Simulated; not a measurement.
## Run report: Al$_{12}$O, geometry relaxation

The run: geometry relaxation of Al$_{12}$O (slab, 13 atoms in the cell). Method and program: DFT PBE, scalar-relativistic, plane waves, PAW, PAW set soft_1, no spin polarisation.

The structure derives from an entry of the Crystallography Open Database. The input holds or restrains some coordinates. Forces given for the steps count only the free coordinates. Figures and captions count atoms from 1; the log counts them from 0 in places.

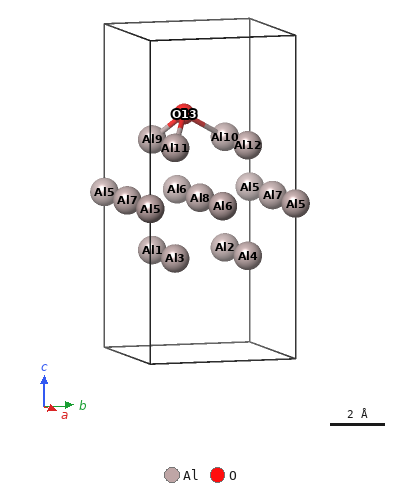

The structure as given in the input (ball-and-stick view of the cell of the calculation, with the vacuum cut short, seen slightly off an axis; atoms are numbered from 1 in the order of the input). An atom can appear more than once, as a periodic image.

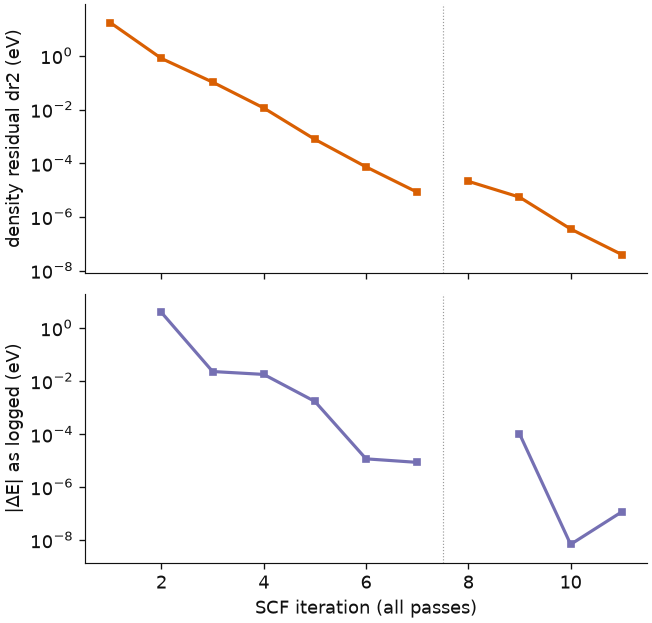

Convergence of the self-consistent field: density residual dr2 and size of the energy change against the SCF iteration. The dotted lines part the SCF passes of the relaxation: geometry steps, rejected trials and re-solves on a re-selected basis. The passes take 7 and 4 iterations.

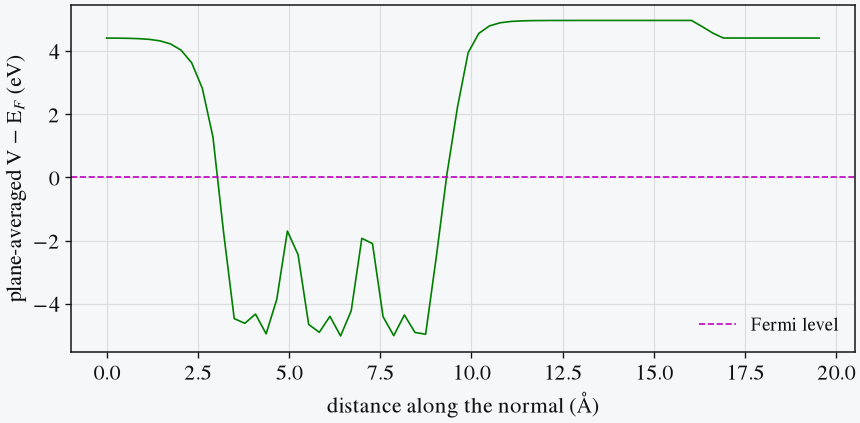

Plane average of the electrostatic potential energy of an electron across the cell, from the Fermi level. The vacuum level lies 4.97 eV above the Fermi level on the upper side and 4.41 eV on the lower.

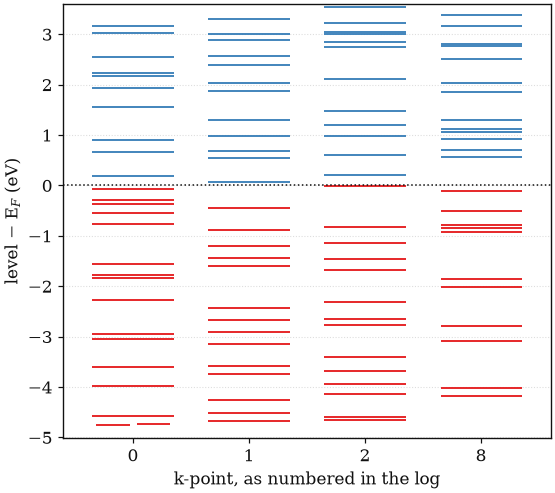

Kohn–Sham levels near the Fermi level (dotted) at the few k-points that the log prints; levels within 0.02 eV of each other stand side by side. The system is metallic on the full mesh.

The input and output of the run follow.

Input:
```yaml
crystal:
  lattice:
    - [5.7135165838, 0.0, 0.0]
    - [0.0, 5.7135165838, 0.0]
    - [0.0, 0.0, 19.6746954361]
  atoms:
    - { symbol: Al, position: [0.25, 0.25, 0.203306832] }
    - { symbol: Al, position: [0.25, 0.75, 0.203306832] }
    - { symbol: Al, position: [0.75, 0.25, 0.203306832] }
    - { symbol: Al, position: [0.75, 0.75, 0.203306832] }
    - { symbol: Al, position: [0.0, 0.0, 0.3092728611] }
    - { symbol: Al, position: [0.0, 0.5, 0.3092728611] }
    - { symbol: Al, position: [0.5, 0.0, 0.3092728611] }
    - { symbol: Al, position: [0.5, 0.5, 0.3092728611] }
    - { symbol: Al, position: [0.25, 0.25, 0.415492858] }
    - { symbol: Al, position: [0.25, 0.75, 0.415492858] }
    - { symbol: Al, position: [0.75, 0.25, 0.415492858] }
    - { symbol: Al, position: [0.75, 0.75, 0.415492858] }
    - { symbol: O, position: [0.4166666667, 0.4166666667, 0.468109046] }
basis:
  ecutwfc: 420
kpoints:
  mp_grid: { grid: [5, 5, 1] }
hamiltonian:
  xc: pbe
  pseudopotentials: { kind: paw, paw: { folder: soft_1 } }
scf:
  occupations: { method: gaussian, width: 0.1 }
output:
  forces: true
  eigenvalues: true
relax:
  adjacent_minimum: "off"
  f_tol: 0.025
  max_steps: 16
  constraints:
    - { sites: [0, 1, 2, 3, 4, 5, 6, 7, 8, 9, 10, 11] }
    - { sites: [12], fix: xy }
efield:
  axis: 3
  dipole_correction: true
  ramp_width: 0.04
```

Run as:
```bash
dft run input.yaml --threads 1 --pin off --max-ram 3072MiB --backend cpu --events-out ev --progress --plain --runs-dir out
```

What the program printed:
```
Engine: dft, x86_64-unknown-linux-gnu
Pseudopotentials: kind: paw
Pseudopotential: Al, paw, valence charge 3, recommended cutoff 420 eV (normal), [file]
Pseudopotential: O, paw, valence charge 6, recommended cutoff 420 eV (normal), [file]
Functional definition: PBE
  parameter kappa = 0.804
  parameter beta = 0.06672455060314922
  exchange = pbe_x(kappa = kappa, mu = beta*pi^2/3)
  correlation = pbe_c(beta = beta)
Crystal: 13 atoms, lattice volume = 642.266 Å³
Basis set: ecut = 420 eV, 12653 PW (Γ), exchange–correlation on 80×80×270 points (8 copies of the dense FFT grid, shifted against one another)
Bands: 34, of which v1, the nominal top of the filled ones, is band 21 counted from 1 (20 counted from 0)
Symmetry: 2 space group operations
Space group: Cm (ITA 8), of the structure as read, at distance tolerance 8.6e-5 Å
k-points: 9 of 25 (time reversal used)
Non-local potential: Al, projectors of the file, l = 0: 2, l = 1: 2, l = 2: 1
Non-local potential: O, projectors of the file, l = 0: 2, l = 1: 2, l = 2: 1
PAW form: soft (Blöchl's): semilocal exchange-correlation on the pseudo side does not see the compensation charge
PAW one-centre angular grid: Al, 110 points (default); XC on 64 Gauss nodes
PAW one-centre angular grid: O, 110 points (default); XC on 64 Gauss nodes
Initial density: superposition of atomic densities (neutral atoms: chi_scale 0, normalization atom)
Initial wavefunctions: pseudopotential atomic-orbital guess
Functional: x = pbe(κ = 0.804, μ = 0.2195149727645171), c = pbe(β = 0.06672455060314922)
SCF iter   1: F=—  HF=-7017.777923 eV  |F-HF|=—  |Δ(HF+E_count)|=         —  Δρ=3.79e-2  dr2=1.73e1  ethr=3.10e-3  p=-0.000 e·Å  D=-1.47e-7 V/Å  ΔV_dip=0.00 eV  dr2_dipole=9.13e-1  V_vac-E_F(+/−)=6.25/6.25 eV  ⟨swp⟩=10.4  Hψ=1974  notcnv=0
efield: sawtooth ramp at fractional position 0.8157 (placed from the atoms, in the widest stretch of the axis that holds none; the zero of the levels goes with the place), width 0.0400; the density the first Hamiltonian is built on has a dipole p = -0.000 e·Å; the dipole correction subtracts the counter field D = -1.47e-7 V/Å, which shifts the + side's vacuum level by +0.00 eV against the − side's; the planar-averaged density in the ramp window peaks in size at 1.6e-7 e/Å³
preconditioner: auto → LDOS  [metal: Δε(μ)=0.033 eV  Ē_g=6.579 eV  σ=0.100 eV  W_gap=0.19  n_scr=66 (ndim 8)  ℏωp=9.3 eV  f_vac=0.508  D(μ)=7.38/eV (n_scr^D=28)  β→1.0]
SCF iter   2: F=—  HF=-7013.906897 eV  |F-HF|=—  |Δ(HF+E_count)|=    3.87e0  Δρ=1.22e-2  dr2=8.00e-1  ethr=3.10e-3  p=-0.011 e·Å  D=-3.12e-3 V/Å  ΔV_dip=0.06 eV  dr2_dipole=3.74e-2  V_vac-E_F(+/−)=4.84/4.78 eV  ⟨swp⟩=4.2  Hψ=870  notcnv=0  defer=43
SCF iter   3: F=—  HF=-7013.883963 eV  |F-HF|=—  |Δ(HF+E_count)|=   2.29e-2  Δρ=3.80e-3  dr2=1.05e-1  ethr=1.90e-3  p=-0.100 e·Å  D=-2.83e-2 V/Å  ΔV_dip=0.56 eV  dr2_dipole=1.69e-4  V_vac-E_F(+/−)=5.14/4.58 eV  ⟨swp⟩=2.0  Hψ=628  notcnv=0  defer=56
SCF iter   4: F=—  HF=-7013.866190 eV  |F-HF|=—  |Δ(HF+E_count)|=   1.78e-2  Δρ=8.47e-4  dr2=1.14e-2  ethr=2.51e-4  p=-0.102 e·Å  D=-2.87e-2 V/Å  ΔV_dip=0.56 eV  dr2_dipole=4.01e-4  V_vac-E_F(+/−)=5.05/4.48 eV  ⟨swp⟩=2.0  Hψ=457  notcnv=0  defer=56
SCF iter   5: F=—  HF=-7013.864486 eV  |F-HF|=—  |Δ(HF+E_count)|=   1.70e-3  Δρ=2.28e-4  dr2=7.73e-4  ethr=2.71e-5  p=-0.102 e·Å  D=-2.87e-2 V/Å  ΔV_dip=0.56 eV  dr2_dipole=3.91e-8  V_vac-E_F(+/−)=5.00/4.43 eV  ⟨swp⟩=2.7  Hψ=540  notcnv=0  defer=56
SCF iter   6: F=—  HF=-7013.864498 eV  |F-HF|=—  |Δ(HF+E_count)|=   1.16e-5  Δρ=6.61e-5  dr2=7.28e-5  ethr=1.84e-6  p=-0.101 e·Å  D=-2.85e-2 V/Å  ΔV_dip=0.56 eV  dr2_dipole=7.70e-6  V_vac-E_F(+/−)=4.98/4.42 eV  ⟨swp⟩=2.3  Hψ=417  notcnv=0  defer=56
SCF iter   7: F=-7013.864502 eV  HF=-7013.864506 eV  |F-HF|=4.56e-6  |Δ(HF+E_count)|=   8.54e-6  Δρ=1.82e-5  dr2=8.29e-6  ethr=3.72e-8  p=-0.101 e·Å  D=-2.84e-2 V/Å  ΔV_dip=0.56 eV  dr2_dipole=4.93e-7  V_vac-E_F(+/−)=4.97/4.41 eV  ⟨swp⟩=21.9  Hψ=2449  notcnv=0
SCF 1 converged in 7 iterations: F = -7013.864502 eV  dr2 = 8.29e-6
  greatest PAW one-centre occupation: 0.873 electrons in one spin orbital (limit 2), on the O atom at site 12 (counted from 0), in its partial waves of l = 0
relax step   1: F+E_penalty+E_count = -7013.86450154 eV  Δ(F+E_penalty+E_count) = +0.000e0 eV  max|allowed force component| = 3.258e-2 eV/Å  Δτ_max = 0.0000 Å  (7 SCF iters, dr2 threshold 1.56e-5 eV, accepted)
Initial density: handed on by an earlier stage of this run
Initial wavefunctions: those handed on with the density
iter 1 solved again at ethr=5.18e-8 eV; its pass at ethr=3.10e-3 eV (dr2=2.17e-5 eV) is discarded
SCF iter   1: F=—  HF=-7013.864639 eV  |F-HF|=—  |Δ(HF+E_count)|=         —  Δρ=4.82e-5  dr2=2.11e-5  ethr=5.18e-8  p=-0.101 e·Å  D=-2.84e-2 V/Å  ΔV_dip=0.56 eV  dr2_dipole=3.62e-8  V_vac-E_F(+/−)=4.97/4.41 eV  ⟨swp⟩=2.0  Hψ=844  notcnv=0
efield: sawtooth ramp at fractional position 0.8157 (handed on by an earlier solve), width 0.0400; the density the first Hamiltonian is built on has a dipole p = -0.101 e·Å; the dipole correction subtracts the counter field D = -2.84e-2 V/Å, which shifts the + side's vacuum level by +0.56 eV against the − side's; the planar-averaged density in the ramp window peaks in size at 7.9e-7 e/Å³
preconditioner: auto → LDOS  [metal: Δε(μ)=0.078 eV  Ē_g=6.033 eV  σ=0.100 eV  W_gap=0.38  n_scr=66 (ndim 8)  ℏωp=9.3 eV  f_vac=0.531  D(μ)=5.49/eV (n_scr^D=18)  β→1.0]
SCF iter   2: F=—  HF=-7013.864537 eV  |F-HF|=—  |Δ(HF+E_count)|=   1.03e-4  Δρ=2.29e-5  dr2=5.44e-6  ethr=5.02e-8  p=-0.100 e·Å  D=-2.83e-2 V/Å  ΔV_dip=0.56 eV  dr2_dipole=7.06e-8  V_vac-E_F(+/−)=4.97/4.41 eV  ⟨swp⟩=2.0  Hψ=442  notcnv=0
SCF iter   3: F=—  HF=-7013.864537 eV  |F-HF|=—  |Δ(HF+E_count)|=   6.87e-9  Δρ=3.80e-6  dr2=3.53e-7  ethr=1.30e-8  p=-0.101 e·Å  D=-2.83e-2 V/Å  ΔV_dip=0.56 eV  dr2_dipole=3.84e-9  V_vac-E_F(+/−)=4.97/4.41 eV  ⟨swp⟩=2.0  Hψ=436  notcnv=0
SCF iter   4: F=-7013.864537 eV  HF=-7013.864537 eV  |F-HF|=8.26e-9  |Δ(HF+E_count)|=   1.16e-7  Δρ=1.51e-6  dr2=3.94e-8  ethr=2.38e-10  p=-0.101 e·Å  D=-2.83e-2 V/Å  ΔV_dip=0.56 eV  dr2_dipole=1.69e-9  V_vac-E_F(+/−)=4.97/4.41 eV  ⟨swp⟩=9.8  Hψ=1441  notcnv=0
SCF 2 converged in 4 iterations: F = -7013.864537 eV  dr2 = 3.94e-8
relax step   2: F+E_penalty+E_count = -7013.86453670 eV  Δ(F+E_penalty+E_count) = -3.516e-5 eV  max|allowed force component| = 1.627e-2 eV/Å  Δτ_max = 0.0013 Å  (4 SCF iters, accepted)
SCF converged after 4 iterations
Free energy (F): -7013.864537 eV
Harris-Foulkes:  -7013.864537 eV  (|F-HF|=8.26e-9)
Internal energy: -7013.837120 eV  (E = F + TS)
E sigma→0 (E₀):  -7013.850828 eV
Entropy (-TS):   -0.027417 eV (-2.109 meV/atom)
Fermi energy:    -0.603436 eV
Dipole field:    D = -0.028289 V/Å  (p = -0.100409 e·Å, saw-weighted, corrected)
Work function:   Φ+ = 4.9695 eV   Φ− = 4.4129 eV
Levels:          The Fermi level and band energies are counted from a zero that moves with the ramp; work functions are not
--- Per-component energies (eV) ---
  E_band       = -218.146984
  E_kinetic    = 416.912884
  E_local      = -7220.747128  (includes V_loc(G=0)·N_el)
  E_nonlocal   = 173.060748
  E_hartree    = 3460.650363
  E_xc         = -511.690077
  E_vxc        = -424.941264  (∫ρ·V_xc dr)
  E_paw        = -5793.895605  (= ΣΔE_a)
  E_vpaw       = -83.641366  (= ΣTr[D̂ρ^β])
  E_aug_tail   = 0.000725  (compensation charges beyond the density's cutoff)
  E_efield     = 0.001420  (sawtooth field / dipole correction)
  E_vefield    = -0.083204  (∫n·V_field dr)
  E_ewald      = 2461.869549
  E_smearing   = -0.027417  (= −TS)
  E_closure    = -0.000000  (closes the sum)
  Σ components = -7013.864537   (vs F -7013.864537, Δ=0.00e0)
--- Forces (eV/Å), atoms counted from 1 ---
  atom   1  Al     0.01198611     0.01198611     0.05637022
  atom   2  Al     0.00525332     0.01431113     0.06305396
  atom   3  Al     0.01431113     0.00525332     0.06305396
  atom   4  Al    -0.01959944    -0.01959944     0.03081884
  atom   5  Al    -0.04809416    -0.04809416    -0.19675306
  atom   6  Al     0.07435701     0.08395683     0.04986093
  atom   7  Al     0.08395683     0.07435701     0.04986093
  atom   8  Al     0.07821106     0.07821106    -0.19108268
  atom   9  Al    -1.02547762    -1.02547762    -0.57334537
  atom  10  Al     0.24700827    -0.50915461     0.36817140
  atom  11  Al    -0.50915461     0.24700827     0.36817140
  atom  12  Al     0.26579423     0.26579423    -0.07191973
  atom  13  O      0.82144089     0.82144089    -0.01626846
  max |Σ_I F_I| component: 7.67e-6 eV/Å
--- Band table (eV; the first three rows and the last of 9) ---
  k-point 0: bands = ["-18.8542", "-10.6667", "-8.4811", "-6.5445", "-6.4930", "-6.2597", "-6.2552", "-5.3614", "-5.3426", "-5.1861", "-4.5866", "-4.2075", "-3.6490", "-3.5434", "-2.8773", "-2.4392", "-2.3883", "-2.1581", "-1.3637", "-1.1591", "-0.9741", "-0.8912", "-0.6762", "-0.4129", "0.0582", "0.3038", "0.9526", "1.3240", "1.5754", "1.6233", "1.9466", "2.4130", "2.5663", "3.3520"]
  k-point 1: bands = ["-18.8533", "-10.4913", "-8.3330", "-7.8745", "-6.3714", "-6.1483", "-6.0618", "-5.2856", "-5.1089", "-4.8635", "-4.3521", "-4.1912", "-3.7496", "-3.5178", "-3.2781", "-3.0335", "-2.2046", "-2.0358", "-1.8015", "-1.4867", "-1.0435", "-0.5311", "-0.0680", "0.0854", "0.3793", "0.7009", "1.2646", "1.4234", "1.7826", "1.9715", "2.2816", "2.3957", "2.6964", "3.1314"]
  k-point 2: bands = ["-18.8518", "-9.9675", "-9.0942", "-7.8613", "-7.0409", "-5.9854", "-5.6369", "-5.2560", "-5.2008", "-4.7496", "-4.5457", "-4.2800", "-4.0087", "-3.3674", "-3.2508", "-2.9135", "-2.2825", "-2.0652", "-1.7493", "-1.4232", "-0.6098", "-0.3940", "0.0038", "0.3803", "0.5954", "0.8685", "1.5105", "2.1457", "2.2415", "2.4042", "2.4474", "2.6180", "2.9471", "3.2648"]
  k-point 8: bands = ["-18.8496", "-9.2709", "-8.4474", "-8.3500", "-7.5755", "-7.2085", "-6.6185", "-6.2526", "-5.7848", "-4.7857", "-4.6204", "-3.6866", "-3.3969", "-2.6171", "-2.4546", "-1.5177", "-1.4468", "-1.3784", "-1.1132", "-0.7232", "-0.0373", "0.0919", "0.3234", "0.4539", "0.5248", "0.7001", "1.2542", "1.4341", "1.8959", "2.1646", "2.2011", "2.5582", "2.7817", "3.0466"]
--- Relaxed structure (2 steps of the walk, 2 accepted, 0 SCFs on fresh bases) ---
  F+E_penalty+E_count = -7013.86453670 eV   max|allowed force component| = 1.627e-2 eV/Å
  atoms:
    - { symbol: Al, position: [0.24999999999999997, 0.24999999999999997, 0.20330683199999997] }
    - { symbol: Al, position: [0.24999999999999997, 0.7499999999999999, 0.20330683199999997] }
    - { symbol: Al, position: [0.7499999999999999, 0.24999999999999997, 0.20330683199999997] }
    - { symbol: Al, position: [0.7499999999999999, 0.7499999999999999, 0.20330683199999997] }
    - { symbol: Al, position: [0.0, 0.0, 0.3092728611] }
    - { symbol: Al, position: [0.0, 0.49999999999999994, 0.3092728611] }
    - { symbol: Al, position: [0.49999999999999994, 0.0, 0.3092728611] }
    - { symbol: Al, position: [0.49999999999999994, 0.49999999999999994, 0.3092728611] }
    - { symbol: Al, position: [0.24999999999999997, 0.24999999999999997, 0.415492858] }
    - { symbol: Al, position: [0.24999999999999997, 0.7499999999999999, 0.415492858] }
    - { symbol: Al, position: [0.7499999999999999, 0.24999999999999997, 0.415492858] }
    - { symbol: Al, position: [0.7499999999999999, 0.7499999999999999, 0.415492858] }
    - { symbol: O, position: [0.41666666669999997, 0.41666666669999997, 0.46804476212208695] }
```

Trajectory as extended XYZ (Å, eV, eV/Å), 2 frames, from step=1 to step=2:
```
13
Lattice="5.7135 0.0000 0.0000 0.0000 5.7135 0.0000 0.0000 0.0000 19.6747" Properties=species:S:1:pos:R:3:forces:R:3 step=1 energy=-7013.86450
Al    1.4284    1.4284    4.0000    0.0119   0.0119   0.0566
Al    1.4284    4.2851    4.0000    0.0051   0.0144   0.0630
Al    4.2851    1.4284    4.0000    0.0144   0.0051   0.0630
Al    4.2851    4.2851    4.0000   -0.0194  -0.0194   0.0306
Al    0.0000    0.0000    6.0848   -0.0484  -0.0484  -0.1962
Al    0.0000    2.8568    6.0848    0.0746   0.0841   0.0506
Al    2.8568    0.0000    6.0848    0.0841   0.0746   0.0506
Al    2.8568    2.8568    6.0848    0.0779   0.0779  -0.1896
Al    1.4284    1.4284    8.1747   -1.0129  -1.0129  -0.5613
Al    1.4284    4.2851    8.1747    0.2472  -0.5101   0.3686
Al    4.2851    1.4284    8.1747   -0.5101   0.2472   0.3686
Al    4.2851    4.2851    8.1747    0.2652   0.2652  -0.0720
O     2.3806    2.3806    9.2099    0.8101   0.8101  -0.0326
13
Lattice="5.7135 0.0000 0.0000 0.0000 5.7135 0.0000 0.0000 0.0000 19.6747" Properties=species:S:1:pos:R:3:forces:R:3 step=2 energy=-7013.86454
Al    1.4284    1.4284    4.0000    0.0120   0.0120   0.0564
Al    1.4284    4.2851    4.0000    0.0053   0.0143   0.0631
Al    4.2851    1.4284    4.0000    0.0143   0.0053   0.0631
Al    4.2851    4.2851    4.0000   -0.0196  -0.0196   0.0308
Al    0.0000    0.0000    6.0848   -0.0481  -0.0481  -0.1968
Al    0.0000    2.8568    6.0848    0.0744   0.0840   0.0499
Al    2.8568    0.0000    6.0848    0.0840   0.0744   0.0499
Al    2.8568    2.8568    6.0848    0.0782   0.0782  -0.1911
Al    1.4284    1.4284    8.1747   -1.0255  -1.0255  -0.5733
Al    1.4284    4.2851    8.1747    0.2470  -0.5092   0.3682
Al    4.2851    1.4284    8.1747   -0.5092   0.2470   0.3682
Al    4.2851    4.2851    8.1747    0.2658   0.2658  -0.0719
O     2.3806    2.3806    9.2086    0.8214   0.8214  -0.0163
```

Summary:

| quantity | value |
| --- | --- |
| outcome | converged under the restraints of the input |
| electrons treated | 42 |
| free energy | −7013.8645 eV |
| work function, top face | 4.97 eV |
| work function, bottom face | 4.41 eV |
| Fermi energy | −0.603 eV |
| gap on the k-point mesh | none (metallic) |
| final volume | 642.27 Å³ |
| work function (upper face) | 4.97 eV |
| largest force (length of the vector) at the end, held atoms and coordinates included | 1.559 eV/Å |
| hardware | 1 thread of AMD EPYC (Zen 3), 32 GiB of memory available, shared host |
| wall time | 32 s |
| peak memory | 0.69 GiB |
